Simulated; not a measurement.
## Molecular dynamics, with input and output: CH6CuNS

The run: molecular dynamics of CH6CuNS (Cu(NH3)(SMe)). Method and program: RKS BLYP-d4/6-31G*.

The geometry comes from this level: PBE0-D4/def2-SVP.

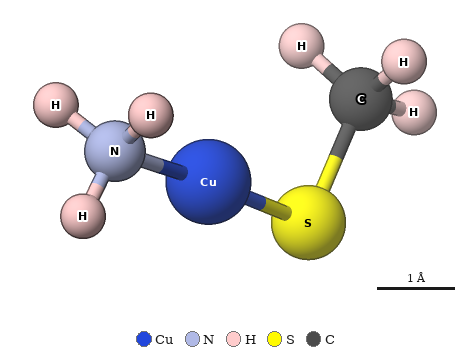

*The structure as given in the input (ball-and-stick view, seen at a tilt). Sticks mark near contacts.*

## The input
```yaml
crystal:
  periodic: [false, false, false]
  atoms:
    - {symbol: Cu, position_ang: [0.303715, -0.714604, 0.377257]}
    - {symbol: N, position_ang: [0.327569, -0.759985, 2.338283]}
    - {symbol: H, position_ang: [-0.608041, -0.688935, 2.741385]}
    - {symbol: H, position_ang: [0.880715, -0.000888, 2.739150]}
    - {symbol: H, position_ang: [0.731085, -1.631778, 2.685380]}
    - {symbol: S, position_ang: [0.316176, -0.755705, -1.758703]}
    - {symbol: C, position_ang: [-0.377270, 0.877713, -2.191736]}
    - {symbol: H, position_ang: [-1.404267, 1.013061, -1.818548]}
    - {symbol: H, position_ang: [-0.410901, 0.950580, -3.289803]}
    - {symbol: H, position_ang: [0.241220, 1.710531, -1.822663]}
basis:
  gaussian: {orbitals: "6-31G*"}
hamiltonian: {xc: {name: BLYP}, dispersion: d4}
md: {timestep: 0.5 fs, n_steps: 15, ensemble: nvt_langevin, temperature: 1500, initial_velocities: maxwell_boltzmann, friction: 0.01, seed: 426}
scf: {omitted_lower_state_checks: [starts]}
```

Launch command:
```bash
dft run in.yaml --threads 4 --pin off --events-out ev --progress --plain --max-ram 3916MiB
```

## Log
```
Functional definition: BLYP
  name "BLYP"
  cite "Becke, Phys. Rev. A 38, 3098 (1988) doi:10.1103/PhysRevA.38.3098"
  cite "Lee, Yang & Parr, Phys. Rev. B 37, 785 (1988) doi:10.1103/PhysRevB.37.785"
  parameter beta = 0.0042
  parameter a = 0.04918
  parameter b = 0.132
  parameter c = 0.2533
  parameter d = 0.349
  exchange = b88_x(beta = beta)
  correlation = lyp_c(a = a, b = b, c = c, d = d)
these checks for a lower state are left out or cut short: starts
1195 factors; their error is unknown
mean field evaluation 1: about -58082.2451 eV, gradient 7.7e1 eV
mean field evaluation 2: about -57497.6704 eV, gradient 5.2e2 eV
mean field evaluation 4: about -58092.6689 eV, gradient 3.9e1 eV
mean field evaluation 8: about -58094.4682 eV, gradient 1.5e-1 eV
mean field evaluation 16: about -58094.4197 eV, gradient 3.3e-4 eV
mean field -58094.41966786 eV, -2134.9305449817 hartree, gradient 5.1e-5 eV, S^2 0.000000; 0 other end points of the search recorded, 0 dependent functions left out
the calculation of the forces begins
reference -58094.42002226 eV, -2134.9305580059 hartree; 32, 32 occupied and 65, 65 virtual orbitals, 1195 factors
md step     0: t =     0.00 fs  T =  1350.0 K  F+E_penalty+E_count = -58094.82250930 eV  E_kin = 1.745010 eV  (29 SCF iters)
these checks for a lower state are left out or cut short: starts, cluster_reference, orbital_swaps, neighbouring_geometries, increment
1195 factors; their error is unknown
mean field -58094.37182594 eV, -2134.9287868238 hartree, gradient 6.7e-6 eV, S^2 0.000000; 0 other end points of the search recorded, 0 dependent functions left out
[... from here on the field's lines of each further geometry are left out, up to the last ...]
md step     1: t =     0.50 fs  T =  1392.1 K  F+E_penalty+E_count = -58094.77502855 eV  E_kin = 1.799382 eV  (33 SCF iters, 3 dispersion substeps)
md step     2: t =     1.00 fs  T =  1248.0 K  F+E_penalty+E_count = -58094.66496734 eV  E_kin = 1.613163 eV  (33 SCF iters, 3 dispersion substeps)
md step     3: t =     1.50 fs  T =  1209.2 K  F+E_penalty+E_count = -58094.53475430 eV  E_kin = 1.563034 eV  (32 SCF iters, 3 dispersion substeps)
md step     4: t =     2.00 fs  T =  1036.6 K  F+E_penalty+E_count = -58094.42281780 eV  E_kin = 1.339922 eV  (32 SCF iters, 3 dispersion substeps)
md step     5: t =     2.50 fs  T =   979.4 K  F+E_penalty+E_count = -58094.36331638 eV  E_kin = 1.265955 eV  (33 SCF iters, 3 dispersion substeps)
md step     6: t =     3.00 fs  T =  1018.3 K  F+E_penalty+E_count = -58094.35426625 eV  E_kin = 1.316296 eV  (33 SCF iters, 3 dispersion substeps)
md step     7: t =     3.50 fs  T =  1002.8 K  F+E_penalty+E_count = -58094.37117791 eV  E_kin = 1.296222 eV  (33 SCF iters, 3 dispersion substeps)
md step     8: t =     4.00 fs  T =  1039.1 K  F+E_penalty+E_count = -58094.37663210 eV  E_kin = 1.343180 eV  (33 SCF iters, 3 dispersion substeps)
md step     9: t =     4.50 fs  T =   982.1 K  F+E_penalty+E_count = -58094.34216478 eV  E_kin = 1.269422 eV  (33 SCF iters, 3 dispersion substeps)
md step    10: t =     5.00 fs  T =   842.2 K  F+E_penalty+E_count = -58094.27203737 eV  E_kin = 1.088573 eV  (34 SCF iters, 3 dispersion substeps)
md step    11: t =     5.50 fs  T =   881.8 K  F+E_penalty+E_count = -58094.18587249 eV  E_kin = 1.139759 eV  (33 SCF iters, 3 dispersion substeps)
md step    12: t =     6.00 fs  T =   808.4 K  F+E_penalty+E_count = -58094.09605151 eV  E_kin = 1.044958 eV  (33 SCF iters, 3 dispersion substeps)
md step    13: t =     6.50 fs  T =   786.3 K  F+E_penalty+E_count = -58094.00778355 eV  E_kin = 1.016400 eV  (33 SCF iters, 3 dispersion substeps)
md step    14: t =     7.00 fs  T =   754.5 K  F+E_penalty+E_count = -58093.92654121 eV  E_kin = 0.975240 eV  (34 SCF iters, 3 dispersion substeps)
the calculation of the forces begins
reference -58093.45493595 eV, -2134.8950917381 hartree; 32, 32 occupied and 65, 65 virtual orbitals, 1195 factors
these checks for a lower state are left out or cut short: starts
1195 factors; their error is unknown
mean field -58093.45457779 eV, -2134.8950785759 hartree, gradient 1.3e-5 eV, S^2 0.000000; 0 other end points of the search recorded, 0 dependent functions left out
the calculation of the forces begins
reference -58093.45493595 eV, -2134.8950917381 hartree; 32, 32 occupied and 65, 65 virtual orbitals, 1195 factors
md step    15: t =     7.50 fs  T =   707.5 K  F+E_penalty+E_count = -58093.85828269 eV  E_kin = 0.914541 eV  (14 SCF iters, 3 dispersion substeps)
```

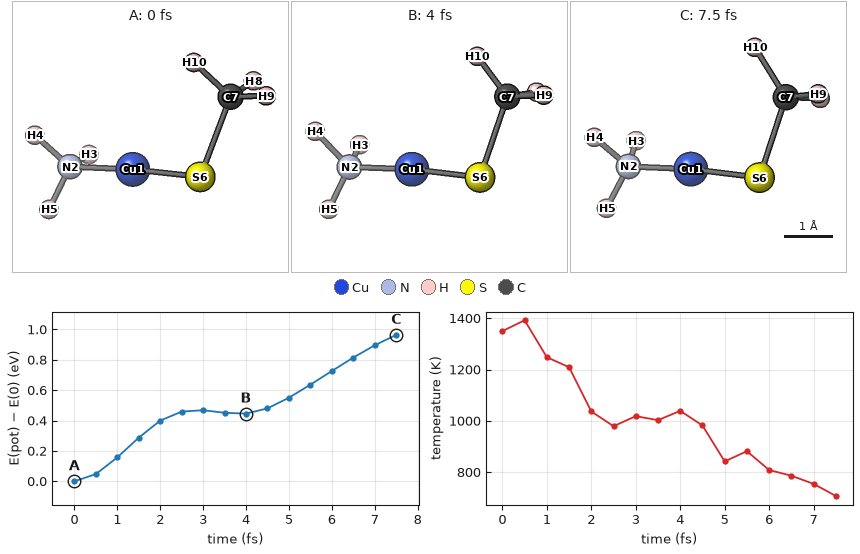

*Frames of the molecular dynamics (ball-and-stick, seen at a tilt) above the curves, on which the letters mark them.*

The trajectory kept here has 16 frames over 7.5 fs. The temperature starts at 1350 K, ranges from 708 to 1392 K and averages 850 K over the second half. The potential energy ends 0.964 eV above its first value. After an unweighted best fit of the last frame on the first, the root-mean-square displacement is 0.23 Å.

```
Total energy: -58093.85864085 eV, -2134.9099276197 hartree
Atom 0 at     0.286731    -0.695220     0.405414 Å, force    -0.127143    -0.502795    -0.505042 eV/Å
Atom 1 at     0.335522    -0.687972     2.318032 Å, force    -1.735195     0.306953     0.987535 eV/Å
Atom 2 at    -0.504043    -0.317297     2.912678 Å, force     0.658408    -1.027984    -1.265415 eV/Å
Atom 3 at     0.961487     0.063776     2.579175 Å, force     1.302931     0.318780     0.150152 eV/Å
Atom 4 at     0.634252    -1.551207     2.850105 Å, force    -0.058617     0.665369    -0.605153 eV/Å
Atom 5 at     0.344248    -0.797768    -1.802975 Å, force     1.380842    -0.526812     1.977725 eV/Å
Atom 6 at    -0.382876     0.809879    -2.150813 Å, force    -3.203584     1.820548     1.739375 eV/Å
Atom 7 at    -1.523930     0.547670    -1.953774 Å, force     1.710871     1.439007    -0.125846 eV/Å
Atom 8 at    -0.372051     0.917768    -3.202042 Å, force     0.326123     0.491653    -1.612978 eV/Å
Atom 9 at    -0.115236     1.933332    -1.672313 Å, force    -0.254635    -2.984720    -0.740353 eV/Å
Dipole moment:    -0.078983     0.225582     1.569005 e Å
Checks for a lower state left out: starts
```

## Trajectory as extended XYZ (Å, eV, eV/Å), 16 frames, from step=0 to step=15
```
10
Properties=species:S:1:pos:R:3:forces:R:3 step=0 time_fs=0.0 energy=-58094.82251 temperature=1350.0
Cu    0.3037   -0.7146    0.3773    0.0308  -0.0690   0.2135
N     0.3276   -0.7600    2.3383   -0.0330   0.0617  -1.4990
H    -0.6080   -0.6889    2.7414   -0.3816   0.0259   0.2047
H     0.8807   -0.0009    2.7391    0.2286   0.3075   0.2030
H     0.7311   -1.6318    2.6854    0.1724  -0.3707   0.1603
S     0.3162   -0.7557   -1.7587    0.2434  -0.5694   0.9428
C    -0.3773    0.8777   -2.1917   -0.2553   0.6016  -0.2070
H    -1.4043    1.0131   -1.8185   -0.0127  -0.0034   0.0120
H    -0.4109    0.9506   -3.2898   -0.0040   0.0092  -0.0423
H     0.2412    1.7105   -1.8227    0.0113   0.0066   0.0121
10
Properties=species:S:1:pos:R:3:forces:R:3 step=1 time_fs=0.5 energy=-58094.77503 temperature=1392.1
Cu    0.3024   -0.7130    0.3783    0.0056  -0.1065   0.1557
N     0.3275   -0.7575    2.3366    0.2164   0.6965  -1.6139
H    -0.5874   -0.6565    2.7570   -0.8329  -0.0486   0.2947
H     0.8794    0.0182    2.7238    0.2682   0.0188   0.0902
H     0.7193   -1.6238    2.6859    0.3599  -0.6215   0.3210
S     0.3187   -0.7594   -1.7616    0.3235  -0.5544   1.0336
C    -0.3755    0.8753   -2.1845   -0.3845  -0.3246  -1.3170
H    -1.3925    0.9785   -1.8399   -0.7194   0.0897   0.2906
H    -0.4102    0.9414   -3.2971    0.0725   0.0450   0.3548
H     0.1981    1.6991   -1.8187    0.6907   0.8055   0.3903
10
Properties=species:S:1:pos:R:3:forces:R:3 step=2 time_fs=1.0 energy=-58094.66497 temperature=1248.0
Cu    0.3010   -0.7116    0.3799   -0.0193  -0.1438   0.0972
N     0.3277   -0.7547    2.3353    0.2859   1.3748  -1.6916
H    -0.5700   -0.6253    2.7738   -1.0988  -0.1002   0.3232
H     0.8807    0.0370    2.7084    0.2773  -0.2843  -0.0156
H     0.7057   -1.6149    2.6886    0.5717  -0.9240   0.4950
S     0.3212   -0.7633   -1.7646    0.4062  -0.5348   1.1258
C    -0.3737    0.8723   -2.1781   -0.4979  -1.2915  -2.2690
H    -1.3825    0.9439   -1.8613   -1.4094   0.1474   0.5365
H    -0.4090    0.9335   -3.3003    0.1457   0.0843   0.5875
H     0.1565    1.6905   -1.8152    1.3386   1.6722   0.8111
10
Properties=species:S:1:pos:R:3:forces:R:3 step=3 time_fs=1.5 energy=-58094.53475 temperature=1209.2
Cu    0.2998   -0.7103    0.3816   -0.0426  -0.1790   0.0429
N     0.3281   -0.7516    2.3340    0.1913   2.0179  -1.6538
H    -0.5569   -0.5932    2.7912   -1.1386  -0.1731   0.2552
H     0.8826    0.0570    2.6938    0.2650  -0.6188  -0.1188
H     0.6916   -1.6078    2.6935    0.7412  -1.1396   0.6406
S     0.3236   -0.7669   -1.7680    0.4907  -0.5109   1.2136
C    -0.3721    0.8695   -2.1727   -0.5323  -2.0866  -2.9732
H    -1.3754    0.9093   -1.8818   -1.9997   0.1697   0.7246
H    -0.4076    0.9282   -3.2999    0.2195   0.1246   0.6947
H     0.1177    1.6880   -1.8092    1.8057   2.3957   1.1741
10
Properties=species:S:1:pos:R:3:forces:R:3 step=4 time_fs=2.0 energy=-58094.42282 temperature=1036.6
Cu    0.2986   -0.7093    0.3834   -0.0640  -0.2116  -0.0091
N     0.3287   -0.7485    2.3324    0.0666   2.5266  -1.5005
H    -0.5465   -0.5604    2.8079   -1.0305  -0.2836   0.1297
H     0.8862    0.0767    2.6791    0.2319  -0.9564  -0.2143
H     0.6812   -1.6038    2.6993    0.8118  -1.1813   0.7190
S     0.3257   -0.7701   -1.7713    0.5789  -0.4847   1.2931
C    -0.3708    0.8670   -2.1682   -0.4941  -2.5788  -3.3973
H    -1.3715    0.8739   -1.9002   -2.4180   0.1732   0.8444
H    -0.4071    0.9251   -3.2972    0.2914   0.1614   0.7191
H     0.0826    1.6920   -1.8015    2.0261   2.8353   1.4160
10
Properties=species:S:1:pos:R:3:forces:R:3 step=5 time_fs=2.5 energy=-58094.36332 temperature=979.4
Cu    0.2973   -0.7084    0.3854   -0.0820  -0.2399  -0.0568
N     0.3291   -0.7450    2.3309   -0.0141   2.8884  -1.2881
H    -0.5372   -0.5289    2.8237   -0.8784  -0.4134  -0.0068
H     0.8910    0.0948    2.6662    0.1856  -1.2543  -0.3005
H     0.6759   -1.6003    2.7061    0.8050  -1.0997   0.7360
S     0.3280   -0.7733   -1.7747    0.6668  -0.4638   1.3636
C    -0.3700    0.8639   -2.1646   -0.4395  -2.6037  -3.4600
H    -1.3726    0.8384   -1.9154   -2.5500   0.1808   0.8840
H    -0.4078    0.9237   -3.2924    0.3568   0.1884   0.6728
H     0.0541    1.7030   -1.7926    1.9499   2.8171   1.4556
10
Properties=species:S:1:pos:R:3:forces:R:3 step=6 time_fs=3.0 energy=-58094.35427 temperature=1018.3
Cu    0.2960   -0.7074    0.3873   -0.0963  -0.2684  -0.0979
N     0.3293   -0.7412    2.3293   -0.1088   3.1288  -0.9684
H    -0.5304   -0.4973    2.8401   -0.6351  -0.5824  -0.1926
H     0.8957    0.1124    2.6555    0.1326  -1.5241  -0.3845
H     0.6747   -1.5974    2.7157    0.7250  -0.8857   0.6863
S     0.3303   -0.7765   -1.7784    0.7530  -0.4507   1.4338
C    -0.3698    0.8598   -2.1613   -0.3982  -2.1543  -3.2175
H    -1.3783    0.8039   -1.9274   -2.4149   0.2096   0.8582
H    -0.4089    0.9226   -3.2869    0.4108   0.2121   0.6064
H     0.0311    1.7213   -1.7816    1.6319   2.3149   1.2762
10
Properties=species:S:1:pos:R:3:forces:R:3 step=7 time_fs=3.5 energy=-58094.37118 temperature=1002.8
Cu    0.2946   -0.7064    0.3894   -0.1060  -0.2972  -0.1369
N     0.3297   -0.7372    2.3275   -0.2147   3.1673  -0.5520
H    -0.5258   -0.4656    2.8557   -0.3374  -0.7804  -0.4129
H     0.8998    0.1273    2.6461    0.1097  -1.7250  -0.4460
H     0.6751   -1.5974    2.7282    0.5679  -0.5095   0.5510
S     0.3324   -0.7793   -1.7821    0.8444  -0.4535   1.5066
C    -0.3696    0.8548   -2.1587   -0.5174  -1.3896  -2.7519
H    -1.3894    0.7705   -1.9361   -1.9924   0.2774   0.7589
H    -0.4083    0.9217   -3.2816    0.4447   0.2322   0.5344
H     0.0105    1.7464   -1.7687    1.2011   1.4783   0.9488
10
Properties=species:S:1:pos:R:3:forces:R:3 step=8 time_fs=4.0 energy=-58094.37663 temperature=1039.1
Cu    0.2931   -0.7053    0.3915   -0.1131  -0.3244  -0.1759
N     0.3302   -0.7324    2.3255   -0.2929   2.9793  -0.0930
H    -0.5221   -0.4348    2.8699   -0.0648  -0.9738  -0.6253
H     0.9032    0.1387    2.6369    0.1325  -1.8387  -0.4740
H     0.6755   -1.6008    2.7426    0.3600   0.0002   0.3342
S     0.3340   -0.7818   -1.7856    0.9352  -0.4599   1.5756
C    -0.3695    0.8495   -2.1569   -0.8507  -0.5521  -2.1483
H    -1.4057    0.7378   -1.9428   -1.3503   0.3981   0.6226
H    -0.4087    0.9202   -3.2754    0.4740   0.2572   0.4215
H    -0.0077    1.7762   -1.7549    0.7699   0.5141   0.5624
10
Properties=species:S:1:pos:R:3:forces:R:3 step=9 time_fs=4.5 energy=-58094.34217 temperature=982.1
Cu    0.2918   -0.7041    0.3936   -0.1170  -0.3496  -0.2125
N     0.3311   -0.7267    2.3233   -0.3885   2.6981   0.3706
H    -0.5196   -0.4062    2.8829    0.1890  -1.1466  -0.8339
H     0.9069    0.1455    2.6297    0.1809  -1.8683  -0.4822
H     0.6747   -1.6044    2.7586    0.1602   0.4967   0.0909
S     0.3357   -0.7840   -1.7889    1.0216  -0.4677   1.6408
C    -0.3700    0.8442   -2.1557   -1.3305   0.1682  -1.5175
H    -1.4261    0.7052   -1.9478   -0.6221   0.5648   0.4793
H    -0.4095    0.9176   -3.2679    0.4925   0.2885   0.2585
H    -0.0243    1.8069   -1.7418    0.4139  -0.3842   0.2059
10
Properties=species:S:1:pos:R:3:forces:R:3 step=10 time_fs=5.0 energy=-58094.27204 temperature=842.2
Cu    0.2908   -0.7027    0.3954   -0.1192  -0.3712  -0.2460
N     0.3324   -0.7205    2.3217   -0.5196   2.4378   0.7286
H    -0.5174   -0.3804    2.8939    0.3896  -1.2821  -1.0072
H     0.9117    0.1466    2.6240    0.2571  -1.8005  -0.4678
H     0.6724   -1.6050    2.7735    0.0193   0.8351  -0.1033
S     0.3370   -0.7861   -1.7916    1.1026  -0.4806   1.7028
C    -0.3710    0.8386   -2.1551   -1.8332   0.7213  -0.9090
H    -1.4477    0.6745   -1.9505    0.0543   0.7449   0.3363
H    -0.4077    0.9146   -3.2594    0.4870   0.3228   0.0490
H    -0.0409    1.8359   -1.7293    0.1622  -1.1276  -0.0833
10
Properties=species:S:1:pos:R:3:forces:R:3 step=11 time_fs=5.5 energy=-58094.18587 temperature=881.8
Cu    0.2897   -0.7014    0.3972   -0.1204  -0.3924  -0.2836
N     0.3338   -0.7139    2.3206   -0.6819   2.1524   0.9563
H    -0.5155   -0.3587    2.9018    0.5342  -1.3589  -1.1314
H     0.9184    0.1409    2.6174    0.3649  -1.6119  -0.4154
H     0.6686   -1.6016    2.7871   -0.0672   1.0188  -0.2487
S     0.3381   -0.7885   -1.7940    1.1762  -0.4936   1.7635
C    -0.3726    0.8327   -2.1546   -2.2418   1.1513  -0.2704
H    -1.4672    0.6455   -1.9520    0.5826   0.9134   0.2136
H    -0.4032    0.9121   -3.2478    0.4636   0.3617  -0.2688
H    -0.0578    1.8630   -1.7169   -0.0101  -1.7407  -0.3150
10
Properties=species:S:1:pos:R:3:forces:R:3 step=12 time_fs=6.0 energy=-58094.09605 temperature=808.4
Cu    0.2887   -0.7000    0.3991   -0.1221  -0.4152  -0.3287
N     0.3348   -0.7070    2.3197   -0.8910   1.7652   1.0881
H    -0.5138   -0.3427    2.9079    0.6341  -1.3623  -1.2195
H     0.9270    0.1271    2.6098    0.5236  -1.2672  -0.3175
H     0.6628   -1.5941    2.8014   -0.1128   1.0762  -0.3724
S     0.3395   -0.7910   -1.7962    1.2372  -0.5007   1.8183
C    -0.3748    0.8264   -2.1540   -2.5556   1.4828   0.3676
H    -1.4846    0.6184   -1.9535    0.9835   1.0655   0.1172
H    -0.3974    0.9116   -3.2346    0.4356   0.3981  -0.6562
H    -0.0734    1.8884   -1.7045   -0.1327  -2.2424  -0.4969
10
Properties=species:S:1:pos:R:3:forces:R:3 step=13 time_fs=6.5 energy=-58094.00778 temperature=786.3
Cu    0.2878   -0.6985    0.4011   -0.1257  -0.4421  -0.3802
N     0.3354   -0.7005    2.3191   -1.1521   1.3165   1.1248
H    -0.5111   -0.3313    2.9127    0.6848  -1.2992  -1.2741
H     0.9371    0.1080    2.6003    0.7410  -0.7956  -0.1796
H     0.6548   -1.5820    2.8174   -0.1141   1.0054  -0.4693
S     0.3409   -0.7935   -1.7984    1.2900  -0.5080   1.8685
C    -0.3772    0.8205   -2.1532   -2.8006   1.6959   0.9434
H    -1.4995    0.5933   -1.9546    1.2887   1.2055   0.0369
H    -0.3902    0.9135   -3.2217    0.4051   0.4314  -1.0458
H    -0.0862    1.9094   -1.6925   -0.2170  -2.6097  -0.6247
10
Properties=species:S:1:pos:R:3:forces:R:3 step=14 time_fs=7.0 energy=-58093.92654 temperature=754.5
Cu    0.2872   -0.6968    0.4032   -0.1274  -0.4727  -0.4420
N     0.3357   -0.6942    2.3185   -1.4471   0.8056   1.0828
H    -0.5075   -0.3235    2.9141    0.6812  -1.1796  -1.2858
H     0.9481    0.0864    2.5898    1.0180  -0.2424  -0.0142
H     0.6447   -1.5674    2.8342   -0.0880   0.8615  -0.5495
S     0.3424   -0.7957   -1.8008    1.3392  -0.5179   1.9228
C    -0.3799    0.8151   -2.1522   -3.0176   1.7893   1.4249
H    -1.5126    0.5694   -1.9546    1.5286   1.3332  -0.0449
H    -0.3816    0.9157   -3.2102    0.3675   0.4658  -1.3943
H    -0.0999    1.9242   -1.6818   -0.2542  -2.8429  -0.6996
10
Properties=species:S:1:pos:R:3:forces:R:3 step=15 time_fs=7.5 energy=-58093.85828 temperature=707.5
Cu    0.2867   -0.6952    0.4054   -0.1271  -0.5028  -0.5050
N     0.3355   -0.6880    2.3180   -1.7352   0.3070   0.9875
H    -0.5040   -0.3173    2.9127    0.6584  -1.0280  -1.2654
H     0.9615    0.0638    2.5792    1.3029   0.3188   0.1502
H     0.6343   -1.5512    2.8501   -0.0586   0.6654  -0.6052
S     0.3442   -0.7978   -1.8030    1.3808  -0.5268   1.9777
C    -0.3829    0.8099   -2.1508   -3.2036   1.8205   1.7394
H    -1.5239    0.5477   -1.9538    1.7109   1.4390  -0.1258
H    -0.3721    0.9178   -3.2020    0.3261   0.4917  -1.6130
H    -0.1152    1.9333   -1.6723   -0.2546  -2.9847  -0.7404
```

## Key numbers

```tsv
quantity	value
outcome	finished
mean temperature over the second half	850 K
trajectory	15 steps, 7.5 fs
ensemble	nvt_langevin
temperature in the input	1500 K
time step	0.5 fs
potential energy (last step)	−58093.8586 eV
mean-field energy (last step)	−58093.4549 eV
dispersion energy (last step)	−0.4037 eV
SCF solution under orbital rotations (last step)	stable
largest force (length of the vector) (last step)	4.075 eV/Å
dipole moment (last step)	7.62 D
hardware	4 threads of Intel Xeon @ 2.50GHz, 15 GiB of memory available, shared host
wall time	18 s (CPU time 66 s)
peak memory	0.17 GiB
```

So short a trajectory is not equilibrated. The logged temperature at the start can lie below the typed one, since it is counted over all degrees of freedom. The temperature stays far from the 1500 K of the thermostat over the second half: the run isn't equilibrated.
